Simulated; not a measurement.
**GaH₄+ (singlet): one geometry, many settings at scale of all distances = 0.880**

What do other methods and options give for GaH₄+ (singlet) at this geometry, and how long do they take?

Computed with an electronic-structure code, Gaussian basis. Level: the settings change from run to run.

13 further runs of the same task are left out: 6 for a known fault of the program, 7 that didn't finish.

## (1) The geometry

The geometry derives from a PBE0/def2-TZVP stationary point (not a proven minimum). All distances are scaled together. No spin-orbit coupling is included. The filled d shell of Ga may be among the frozen orbitals whatever the setting's name suggests; the logs give the count.

5 atoms, charge 1, spin multiplicity 1.

Atoms are counted from 1 here; the program's logs count them from 0.

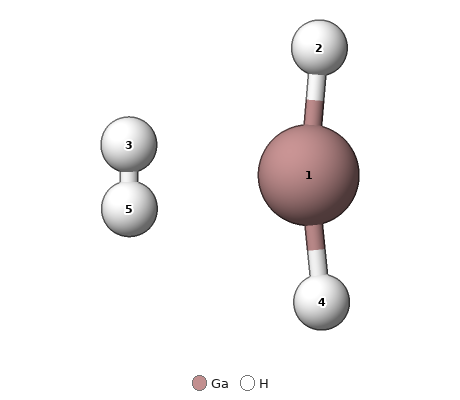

The structure; gallium pink, hydrogen white; atoms are numbered from 1 in the order of the file.

## (2) CCSD/def2-mTZVP

in.yaml

```yaml
crystal:
  periodic: [false, false, false]
  atoms:
    - {symbol: Ga, position_ang: [0.000000, 0.000000, -0.048570]}
    - {symbol: H, position_ang: [0.000000, 1.338192, -0.174165]}
    - {symbol: H, position_ang: [0.000000, 0.336619, 1.854064]}
    - {symbol: H, position_ang: [0.000000, -1.338192, -0.174165]}
    - {symbol: H, position_ang: [0.000000, -0.336619, 1.854064]}
basis:
  gaussian: {orbitals: def2-mTZVP}
total_charge: 1
magnetization: {spin_polarized: true, initial_magnetization: 0}
hamiltonian: {xc: {name: B3LYP}}
correlation: {method: ccsd, electrons: valence}
```

Launch:

```sh
dft run in.yaml --threads 1 --pin off --events-out ev --progress --plain --max-ram 2393MiB
```

The program printed (excerpt; [...] marks lines left out):

```text
Functional definition: B3LYP
  name "B3LYP"
  cite "Stephens, Devlin, Chabalowski & Frisch, J. Phys. Chem. 98, 11623 (1994) doi:10.1021/j100096a001"
  cite "Becke, Phys. Rev. A 38, 3098 (1988) doi:10.1103/PhysRevA.38.3098"
  cite "Lee, Yang & Parr, Phys. Rev. B 37, 785 (1988) doi:10.1103/PhysRevB.37.785"
  cite "Vosko, Wilk & Nusair, Can. J. Phys. 58, 1200 (1980) doi:10.1139/p80-159"
[...]
477 factors; integrals over basis functions are off by at most 2.3e-3 eV
[...]
mean field -52434.28918645 eV, -1926.9245863644 hartree, gradient 8.5e-6 eV, S^2 0.000000; 0 other end points of the search recorded, 0 dependent functions left out
9 core orbitals not correlated: weight in the atoms' cores, before any rotation towards them, 1.000 or more for the frozen orbitals, at most 0.000 for the correlated occupied ones
reference -52386.99331507 eV, -1925.1864951493 hartree; 8, 8 occupied and 31, 31 virtual orbitals, 477 factors
second order -5.60315116 eV of doubles, -0.40924157 eV of singles
cycle   1  -5.43753560 eV  change    5.4e-1 eV  update   8.3e-2
[...]
cycle   8  -5.81718593 eV  change   -1.8e-5 eV  update   8.8e-6
Total energy: -52392.81050100 eV, -1925.4002727893 hartree
```

Run time: 1.3 s. Hardware: 1 thread of Arm Neoverse V2, shared host.

From the report: ⟨S²⟩ of the determinant 0.000 (pure singlet: 0.00); correlation -5.8172 eV; T1 0.012; largest double amplitude 0.05. The orbitals are Kohn-Sham ones, so correlation energy and T1 don't compare with those on Hartree-Fock orbitals.

## (3) HF/def2-mTZVP

in.yaml, as its differences from that of step 2:

```diff
@@ -11,4 +11,5 @@
 total_charge: 1
-magnetization: {spin_polarized: true, initial_magnetization: 0}
-hamiltonian: {xc: {name: B3LYP}}
-correlation: {method: ccsd, electrons: valence}
+magnetization: {spin_polarized: false}
+hamiltonian: {xc: hf}
+scf: {lower_state_search: off}
+output: {forces: true, orbitals: {seedname: orbitals}}
```

Same command.

The program printed (excerpt; [...] marks lines left out):

```text
Functional definition: HF
  name "HF"
  cite "Fock, Z. Phys. 61, 126 (1930) doi:10.1007/BF01340294"
  parent pbe
[...]
477 factors; integrals over basis functions are off by at most 2.3e-3 eV
[...]
mean field -52387.48520083 eV, -1925.2045716176 hartree, gradient 9.3e-7 eV, S^2 0.000000; 0 other end points of the search recorded, 0 dependent functions left out
[...]
reference -52387.48520083 eV, -1925.2045716176 hartree; 17, 17 occupied and 31, 31 virtual orbitals, 477 factors
Total energy: -52387.48520083 eV, -1925.2045716176 hartree
Atom 0 at     0.000000     0.000000    -0.048570 Å, force    -0.000000    -0.000000    -0.130542 eV/Å
Atom 1 at     0.000000     1.338192    -0.174165 Å, force     0.000000     4.938013    -0.633645 eV/Å
Atom 2 at     0.000000     0.336619     1.854064 Å, force     0.000000     3.219516     0.698916 eV/Å
Atom 3 at     0.000000    -1.338192    -0.174165 Å, force     0.000000    -4.938013    -0.633645 eV/Å
Atom 4 at     0.000000    -0.336619     1.854064 Å, force     0.000000    -3.219516     0.698916 eV/Å
Dipole moment:    -0.000000    -0.000000     0.245772 e Å
Checks for a lower state left out: stability, starts, cluster_reference, orbital_swaps, neighbouring_geometries, increment
```

Run time: 0.3 s. Hardware: 1 thread of Arm Neoverse V2, shared host.

## (4) BCCD(T) on RHF/STO-3G

in.yaml, as its differences from that of step 3:

```diff
@@ -9,7 +9,7 @@
 basis:
-  gaussian: {orbitals: def2-mTZVP}
+  gaussian: {orbitals: STO-3G}
 total_charge: 1
 magnetization: {spin_polarized: false}
-hamiltonian: {xc: hf}
-scf: {lower_state_search: off}
-output: {forces: true, orbitals: {seedname: orbitals}}
+correlation: {method: bccd_t, electrons: outside_noble_gas}
+scf: {lower_state_search: light}
+output: {forces: true}
```

Same command.

The program printed (excerpt; [...] marks lines left out):

```text
Functional definition: HF
  name "HF"
  cite "Fock, Z. Phys. 61, 126 (1930) doi:10.1007/BF01340294"
  parent pbe
[...]
229 factors; integrals over basis functions are off by at most 5.9e-5 eV
[...]
mean field -51781.02734568 eV, -1902.9176565130 hartree, gradient 3.1e-6 eV, S^2 0.000000; 1 other end points of the search recorded, 0 dependent functions left out
14 core orbitals not correlated, not the lowest: weight in the atoms' cores, before any rotation towards them, 0.669 or more for the frozen orbitals, at most 0.191 for the correlated occupied ones
reference -51781.02734568 eV, -1902.9176565130 hartree; 3, 3 occupied and 5, 5 virtual orbitals, 229 factors
second order -0.82168385 eV of doubles, -0.00000000 eV of singles
cycle   1  -1.06088120 eV  change   -2.4e-1 eV  update   3.6e-2
[...]
cycle   7  -1.17456894 eV  change   -4.0e-6 eV  update   2.7e-6
perturbative correction -0.00496409 eV, -0.0001824270 hartree
[...]
Total energy: -51782.20687872 eV, -1902.9610035525 hartree
Atom 0 at     0.000000     0.000000    -0.048570 Å, force     0.000000    -0.000000    -2.387774 eV/Å
Atom 1 at     0.000000     1.338192    -0.174165 Å, force     0.000000     0.368634     0.086245 eV/Å
Atom 2 at     0.000000     0.336619     1.854064 Å, force    -0.000000     5.035338     1.107642 eV/Å
Atom 3 at     0.000000    -1.338192    -0.174165 Å, force    -0.000000    -0.368634     0.086245 eV/Å
Atom 4 at     0.000000    -0.336619     1.854064 Å, force     0.000000    -5.035338     1.107642 eV/Å
Dipole moment:     0.000000     0.000000     0.313017 e Å
```

It took 0.21 s on 1 thread of Arm Neoverse V2, shared host.

From the report: correlation -1.1795 eV; largest double amplitude 0.07.

## (5) MRCISD+Q(relaxed)(2,2)/cc-pVDZ

in.yaml, as its differences from that of step 4:

```diff
@@ -9,7 +9,4 @@
 basis:
-  gaussian: {orbitals: STO-3G}
+  gaussian: {orbitals: cc-pVDZ}
 total_charge: 1
-magnetization: {spin_polarized: false}
-correlation: {method: bccd_t, electrons: outside_noble_gas}
-scf: {lower_state_search: light}
-output: {forces: true}
+correlation: {method: fic_mrcisd_q_relaxed, electrons: outside_noble_gas, active_space: {window: {electrons: 2, orbitals: 2}}}
```

Launched as before.

The program printed (excerpt; [...] marks lines left out):

```text
Functional definition: HF
  name "HF"
  cite "Fock, Z. Phys. 61, 126 (1930) doi:10.1007/BF01340294"
  parent pbe
[...]
492 factors; integrals over basis functions are off by at most 1.1e-3 eV
[...]
mean field -52386.80833482 eV, -1925.1796972508 hartree, gradient 6.4e-6 eV, S^2 0.000000; 0 other end points of the search recorded, 0 dependent functions left out
reference -52386.80833482 eV, -1925.1796972508 hartree; 17, 17 occupied and 30, 30 virtual orbitals, 492 factors
state -52387.22544135 eV, -1925.1950256329 hartree
contracted CI cycle   1: correlation 0.00000000 eV, 0.0000000000 hartree, residual 1.19e1 eV
contracted CI cycle   2: correlation -2.17886198 eV, -0.0800717008 hartree, residual 1.91e0 eV
contracted CI cycle   3: correlation -2.23421597 eV, -0.0821059223 hartree, residual 5.27e-1 eV
contracted CI cycle   4: correlation -2.23857146 eV, -0.0822659837 hartree, residual 1.84e-1 eV
[...]
contracted CI cycle   3: correlation -2.31087971 eV, -0.0849232629 hartree, residual 5.15e-1 eV
contracted CI cycle   4: correlation -2.31552395 eV, -0.0850939355 hartree, residual 2.10e-1 eV
contracted CI cycle   5: correlation -2.31628558 eV, -0.0851219250 hartree, residual 6.79e-2 eV
contracted CI cycle   6: correlation -2.31638188 eV, -0.0851254639 hartree, residual 2.65e-2 eV
contracted CI cycle   7: correlation -2.31639578 eV, -0.0851259750 hartree, residual 8.43e-3 eV
contracted CI cycle   8: correlation -2.31639709 eV, -0.0851260230 hartree, residual 2.60e-3 eV
contracted CI cycle   9: correlation -2.31639721 eV, -0.0851260274 hartree, residual 8.47e-4 eV
state -52387.15007149 eV, -1925.1922558414 hartree; corrected -52389.56885603 eV, -1925.2811445339 hartree
state -52387.15007149 eV, -1925.1922558414 hartree; corrected -52389.56885603 eV, -1925.2811445339 hartree
WARN: the results are in doubt because another end's mean lies 0.075 eV lower, and its corrected mean 0.004 eV higher
Total energy: -52389.56885603 eV, -1925.2811445339 hartree
In doubt: another end's mean lies 0.075 eV lower, and its corrected mean 0.004 eV higher
```

It took 2.2 s on 1 thread of Arm Neoverse V2, shared host.

From the report: 4 determinants; active occupations 1.98, 0.02. The program marks this result as in doubt; its last lines say why.

## (6) MP2 on RHF/cc-pVDZ

in.yaml, as its differences from that of step 5:

```diff
@@ -11,2 +11,3 @@
 total_charge: 1
-correlation: {method: fic_mrcisd_q_relaxed, electrons: outside_noble_gas, active_space: {window: {electrons: 2, orbitals: 2}}}
+magnetization: {spin_polarized: false}
+correlation: {method: mp2, electrons: valence}
```

The command is unchanged.

The program printed:

```text
Functional definition: HF
  name "HF"
  cite "Fock, Z. Phys. 61, 126 (1930) doi:10.1007/BF01340294"
  parent pbe
  exchange = exact_x
  correlation = 0
492 factors; integrals over basis functions are off by at most 1.1e-3 eV
mean field evaluation 1: about -52386.3715 eV, gradient 9.2e0 eV
mean field evaluation 2: about -52386.3749 eV, gradient 9.2e0 eV
mean field evaluation 4: about -52386.8084 eV, gradient 1.5e-1 eV
mean field evaluation 8: about -52386.8083 eV, gradient 6.4e-6 eV
mean field -52386.80833482 eV, -1925.1796972508 hartree, gradient 6.4e-6 eV, S^2 0.000000; 0 other end points of the search recorded, 0 dependent functions left out
9 core orbitals not correlated: weight in the atoms' cores, before any rotation towards them, 1.000 or more for the frozen orbitals, at most 0.000 for the correlated occupied ones
reference -52386.80833482 eV, -1925.1796972508 hartree; 8, 8 occupied and 30, 30 virtual orbitals, 492 factors
second order -2.70770627 eV of doubles, -0.00000000 eV of singles
Total energy: -52389.51604110 eV, -1925.2792036210 hartree
```

Wall time 0.3 s (1 thread of Arm Neoverse V2, shared host).

## (7) BCCD(T) on RHF/cc-pVDZ

in.yaml, as its differences from that of step 6:

```diff
@@ -9,5 +9,7 @@
 basis:
-  gaussian: {orbitals: cc-pVDZ}
+  gaussian: {orbitals: cc-pVDZ, point_charges: [{charge: -1.00, position_ang: [3.239, -0.382, 0.868]}]}
 total_charge: 1
 magnetization: {spin_polarized: false}
-correlation: {method: mp2, electrons: valence}
+correlation: {method: bccd_t, electrons: outside_noble_gas, diis_vectors: 1}
+scf: {lower_state_search: off}
+output: {forces: true}
```

Launched as before.

The program printed (excerpt; [...] marks lines left out):

```text
Functional definition: HF
  name "HF"
  cite "Fock, Z. Phys. 61, 126 (1930) doi:10.1007/BF01340294"
  parent pbe
[...]
492 factors; integrals over basis functions are off by at most 1.1e-3 eV
[...]
mean field -52391.30337224 eV, -1925.3448868289 hartree, gradient 7.9e-6 eV, S^2 0.000000; 0 other end points of the search recorded, 0 dependent functions left out
14 core orbitals not correlated: weight in the atoms' cores, before any rotation towards them, 0.996 or more for the frozen orbitals, at most 0.004 for the correlated occupied ones
reference -52391.30337224 eV, -1925.3448868289 hartree; 3, 3 occupied and 30, 30 virtual orbitals, 492 factors
second order -2.08425943 eV of doubles, -0.00000000 eV of singles
cycle   1  -2.53981045 eV  change   -4.6e-1 eV  update   4.4e-2
[...]
cycle   9  -2.70247024 eV  change    3.9e-6 eV  update   2.8e-6
perturbative correction -0.02026615 eV, -0.0007447674 hartree
[...]
Total energy: -52394.02610863 eV, -1925.4449455456 hartree
Atom 0 at     0.000000     0.000000    -0.048570 Å, force     1.853516    -0.201935     0.524950 eV/Å
Atom 1 at     0.000000     1.338192    -0.174165 Å, force    -0.255350     4.910101    -0.667974 eV/Å
Atom 2 at     0.000000     0.336619     1.854064 Å, force     0.053806     4.538573     0.559361 eV/Å
Atom 3 at     0.000000    -1.338192    -0.174165 Å, force    -0.317613    -4.880286    -0.687346 eV/Å
Atom 4 at     0.000000    -0.336619     1.854064 Å, force     0.096101    -4.556486     0.565525 eV/Å
Dipole moment:     0.160582    -0.022564     0.300863 e Å
Checks for a lower state left out: starts, cluster_reference, orbital_swaps, neighbouring_geometries, increment
```

It took 0.84 s on 1 thread of Arm Neoverse V2, shared host.

From the report: correlation -2.7227 eV; largest double amplitude 0.04.

## (8) CCSDT(Q)/B/cc-pVDZ

in.yaml

```yaml
crystal:
  periodic: [false, false, false]
  atoms:
    - {symbol: Ga, position_ang: [0.000000, 0.000000, -0.048570]}
    - {symbol: H, position_ang: [0.000000, 1.338192, -0.174165]}
    - {symbol: H, position_ang: [0.000000, 0.336619, 1.854064]}
    - {symbol: H, position_ang: [0.000000, -1.338192, -0.174165]}
    - {symbol: H, position_ang: [0.000000, -0.336619, 1.854064]}
basis:
  gaussian: {orbitals: cc-pVDZ}
total_charge: 1
magnetization: {spin_polarized: true, initial_magnetization: 0}
hamiltonian: {xc: {name: PBE0}, pseudopotentials: {relativity: scalar}}
correlation: {method: ccsdt_q_b, electrons: outside_noble_gas}
```

Same command.

The program printed (excerpt; [...] marks lines left out):

```text
Functional definition: PBE0
  name "PBE0"
  cite "Adamo & Barone, J. Chem. Phys. 110, 6158 (1999) doi:10.1063/1.478522"
  cite "Perdew, Burke & Ernzerhof, Phys. Rev. Lett. 77, 3865 (1996) doi:10.1103/PhysRevLett.77.3865"
  parent pbe
[...]
919 factors; integrals over basis functions are off by at most 2.7e-7 eV
[...]
mean field -52833.98065642 eV, -1941.6129769652 hartree, gradient 1.2e-6 eV, S^2 0.000000; 0 other end points of the search recorded, 0 dependent functions left out
14 core orbitals not correlated: weight in the atoms' cores, before any rotation towards them, 0.993 or more for the frozen orbitals, at most 0.004 for the correlated occupied ones
reference -52795.71570046 eV, -1940.2067657706 hartree; 3, 3 occupied and 30, 30 virtual orbitals, 919 factors
second order -2.13032252 eV of doubles, -0.11551766 eV of singles
cycle   1  -2.68733739 eV  change   -4.4e-1 eV  update   4.5e-2
[...]
cycle  10  -2.87073976 eV  change    2.2e-7 eV  update   5.6e-7
perturbative correction -0.00047089 eV, -0.0000173049 hartree
Total energy: -52798.58691111 eV, -1940.3122808157 hartree
Relativity: scalar
```

Run time: 4.6 s. Hardware: 1 thread of Arm Neoverse V2, shared host.

From the report: ⟨S²⟩ of the determinant 0.000 (pure singlet: 0.00); correlation -2.8712 eV; T1 0.021; largest double amplitude 0.05. The orbitals are Kohn-Sham ones, so correlation energy and T1 don't compare with those on Hartree-Fock orbitals.

## (9) HF/6-31G*

in.yaml, as its differences from that of step 8:

```diff
@@ -9,6 +9,6 @@
 basis:
-  gaussian: {orbitals: cc-pVDZ}
+  gaussian: {orbitals: "6-31G*"}
 total_charge: 1
-magnetization: {spin_polarized: true, initial_magnetization: 0}
-hamiltonian: {xc: {name: PBE0}, pseudopotentials: {relativity: scalar}}
-correlation: {method: ccsdt_q_b, electrons: outside_noble_gas}
+magnetization: {spin_polarized: false}
+hamiltonian: {xc: hf}
+output: {forces: true, orbitals: {seedname: orbitals}}
```

Same command.

The program printed (excerpt; [...] marks lines left out):

```text
Functional definition: HF
  name "HF"
  cite "Fock, Z. Phys. 61, 126 (1930) doi:10.1007/BF01340294"
  parent pbe
[...]
439 factors; integrals over basis functions are off by at most 1.2e-3 eV
[...]
mean field -52379.75158535 eV, -1924.9203664906 hartree, gradient 2.0e-5 eV, S^2 0.000000; 0 other end points of the search recorded, 0 dependent functions left out
[...]
reference -52379.75158535 eV, -1924.9203664906 hartree; 17, 17 occupied and 26, 26 virtual orbitals, 439 factors
Total energy: -52379.75158535 eV, -1924.9203664906 hartree
Atom 0 at     0.000000     0.000000    -0.048570 Å, force    -0.000000    -0.000000    -0.174916 eV/Å
Atom 1 at     0.000000     1.338192    -0.174165 Å, force    -0.000000     4.862585    -0.628647 eV/Å
Atom 2 at     0.000000     0.336619     1.854064 Å, force    -0.000000     3.074493     0.716105 eV/Å
Atom 3 at     0.000000    -1.338192    -0.174165 Å, force     0.000000    -4.862585    -0.628647 eV/Å
Atom 4 at     0.000000    -0.336619     1.854064 Å, force     0.000000    -3.074493     0.716105 eV/Å
Dipole moment:     0.000000     0.000000     0.259195 e Å
```

Wall time 0.42 s (1 thread of Arm Neoverse V2, shared host).

## (10) CCSD(T) on UHF/cc-pVDZ

in.yaml, as its differences from that of step 9:

```diff
@@ -9,6 +9,6 @@
 basis:
-  gaussian: {orbitals: "6-31G*"}
+  gaussian: {orbitals: cc-pVDZ}
 total_charge: 1
-magnetization: {spin_polarized: false}
-hamiltonian: {xc: hf}
-output: {forces: true, orbitals: {seedname: orbitals}}
+magnetization: {spin_polarized: true, initial_magnetization: 0}
+correlation: {method: ccsd_t, electrons: all}
+accuracy: high
```

Launched as before.

The program printed (excerpt; [...] marks lines left out):

```text
Functional definition: HF
  name "HF"
  cite "Fock, Z. Phys. 61, 126 (1930) doi:10.1007/BF01340294"
  parent pbe
[...]
1014 factors; integrals over basis functions are off by at most 4.7e-9 eV
[...]
mean field -52386.80851081 eV, -1925.1797037182 hartree, gradient 2.2e-8 eV, S^2 0.000000; 0 other end points of the search recorded, 0 dependent functions left out
reference -52386.80851081 eV, -1925.1797037182 hartree; 17, 17 occupied and 30, 30 virtual orbitals, 1014 factors
second order -2.95121379 eV of doubles, -0.00000000 eV of singles
cycle   1  -3.36098845 eV  change   -4.1e-1 eV  update   5.4e-2
[...]
cycle  18  -3.57157966 eV  change  -9.1e-10 eV  update  2.2e-10
perturbative correction -0.07869414 eV, -0.0028919561 hartree
Total energy: -52390.45878460 eV, -1925.3138488058 hartree
```

Wall time 6 s (1 thread of Arm Neoverse V2, shared host); peak memory 0.26 GiB.

From the report: ⟨S²⟩ of the determinant 0.000 (pure singlet: 0.00); correlation -3.6503 eV; T1 0.005; largest double amplitude 0.05.

## (11) All runs side by side

Where basis and cores are those of an earlier FCI/cc-pVDZ run (-52389.5414 eV), and the state is the same kind, the miss against it is given. † marks a result that the program doubts.

```
                                                level         correlated  functions  energy (eV)  from FCI (meV)    time
                  CCSD/def2-mTZVP (on B3LYP orbitals)            valence         48  -52392.8105                   1.3 s
                                        HF/def2-mTZVP                            48  -52387.4852                   0.3 s
                                BCCD(T) on RHF/STO-3G  outside noble gas         22  -51782.2069                  0.21 s
                     MRCISD+Q(relaxed)(2,2)/cc-pVDZ †  outside noble gas         47  -52389.5689           -27.5   2.2 s
                                   MP2 on RHF/cc-pVDZ            valence         47  -52389.5160                   0.3 s
       BCCD(T) on RHF/cc-pVDZ (beside a point charge)  outside noble gas         47  -52394.0261                  0.84 s
CCSDT(Q)/B/cc-pVDZ (on PBE0 orbitals, relativity set)  outside noble gas         47  -52798.5869                   4.6 s
                                            HF/6-31G*                            43  -52379.7516                  0.42 s
                               CCSD(T) on UHF/cc-pVDZ                all         47  -52390.4588                     6 s
```

## (12) Summary of results

| quantity | value |
| --- | --- |
| runs | 9 |
| quickest | BCCD(T) on RHF/STO-3G, 0.21 s |
| slowest | CCSD(T) on UHF/cc-pVDZ, 6 s |

In words: Total energies in different bases, with other cores or another treatment of relativity can't be set against each other. CCSD(T) on UHF/cc-pVDZ took 29 times as long as BCCD(T) on RHF/STO-3G; the jobs differ in more than the method.
